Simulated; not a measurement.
System: Sn3Bi.

```xyz
16
Lattice="7.6980 0.0000 0.0000 0.0000 7.6980 0.0000 0.0000 0.0000 7.6980" Properties=species:S:1:pos:R:3 pbc="T T T"
Bi    3.8490    0.0000    0.0000
Bi    0.0000    3.8490    0.0000
Bi    0.0000    0.0000    3.8490
Bi    3.8490    3.8490    3.8490
Sn    0.0000    0.0000    0.0000
Sn    3.8490    3.8490    0.0000
Sn    3.8490    0.0000    3.8490
Sn    0.0000    3.8490    3.8490
Sn    1.9245    1.9245    1.9245
Sn    5.7735    5.7735    1.9245
Sn    5.7735    1.9245    5.7735
Sn    1.9245    5.7735    5.7735
Sn    5.7735    1.9245    1.9245
Sn    1.9245    5.7735    1.9245
Sn    1.9245    1.9245    5.7735
Sn    5.7735    5.7735    5.7735
```

Space group Fm-3m; a structure from a database of computed crystals, not necessarily the ambient phase; started from the Sn3Bi prototype, which need not be the ambient phase; computed pressure about −2 GPa in this cell; computed without spin polarisation.

All numbers below come from DFT PBEsol, scalar-relativistic, plane waves, PAW.

Question: Predict the valence pseudo-density and electron localisation function between the atoms.

Answer: Sn–Bi (3.33 Å): ρ at the midpoint is about 0.16 e/Å³; the ELF is about 0.35 at the midpoint.
Sn–Sn (3.33 Å): the density is about 0.15 e/Å³ at the midpoint; the ELF is about 0.35 at the midpoint.

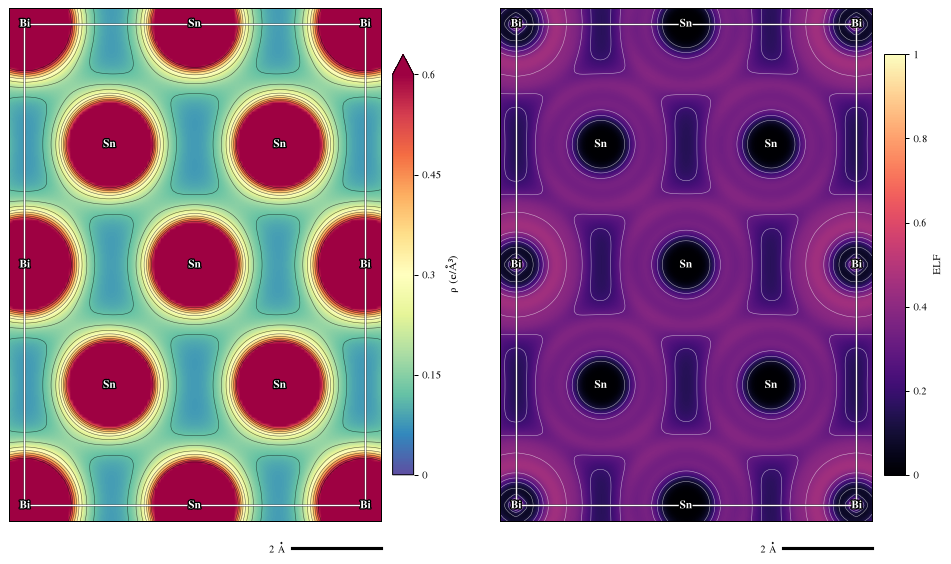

Computed valence pseudo-density and electron localisation function on the (110) plane of the conventional cell, in this order. 

The density is the valence pseudo-density of a PAW calculation; it isn't the true density close to the nuclei.

Timing: the PBEsol single point behind this (4 atoms in its input) took 5 s of wall time on 4 threads of Arm Neoverse V1, with a peak memory of 0.49 GiB. Command: `dft run input.yaml --threads 4 --pin off --max-ram 9216MiB --backend cpu --events-out ev --progress --plain --runs-dir out`. The host was shared with other jobs. The program was a development build.
